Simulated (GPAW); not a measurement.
# PtS₂ and PtSe₂ side by side

PtS₂ and PtSe₂ in single layers of one structure, both computed with PBE in GPAW. They differ in one element alone, S and Se, which stand in one column of the periodic table. Each panel has its zero at its own valence-band top.

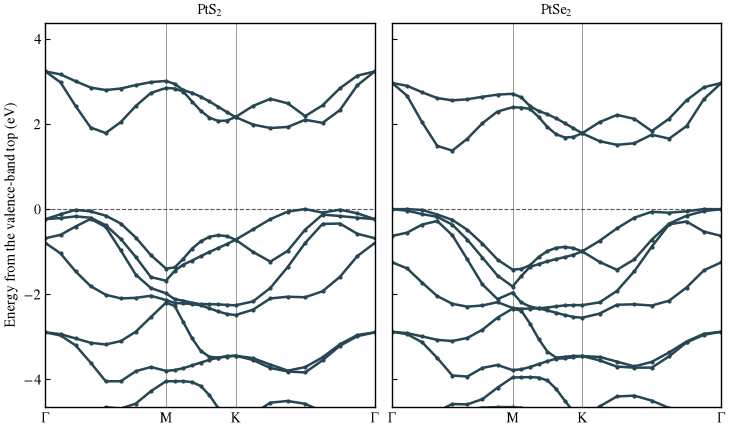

| compound | a (Å) | gap on the path (eV) | kind | valence top | conduction bottom |
| --- | --- | --- | --- | --- | --- |
| PtS₂ | 3.55 | 1.79 | indirect | between Γ and K (about 50 % of the way from Γ) | between Γ and M (about 50 % of the way from Γ) |
| PtSe₂ | 3.72 | 1.37 | indirect | between Γ and M (about 12 % of the way from Γ) | between Γ and M (about 50 % of the way from Γ) |

From PtS₂ to PtSe₂ the gap falls, from 1.79 to 1.37 eV. Both gaps are indirect on this path. Spin–orbit coupling is left out, which matters most for the heaviest of them.

Wall times in the study that this comes from, which may hold more runs than are used here (GPAW, PBE, 3 atoms, cutoff 450 eV), on shared hosts:

| run | formula | k-mesh | hardware | wall time |
| --- | --- | --- | --- | --- |
| SCF | PtS2 | 12×12×1 | 8 MPI ranks of Arm Neoverse V2 | 7.2 s |
| bands | PtS2 | – | 8 MPI ranks of Arm Neoverse V2 | 6.8 s |
| SCF | PtSe2 | 9×9×1 | 4 MPI ranks of Arm Neoverse N1 | 13 s |
| bands | PtSe2 | – | 4 MPI ranks of Arm Neoverse N1 | 16 s |

Each time is that of one step. Some steps read the files of earlier runs, which need not all be listed here.
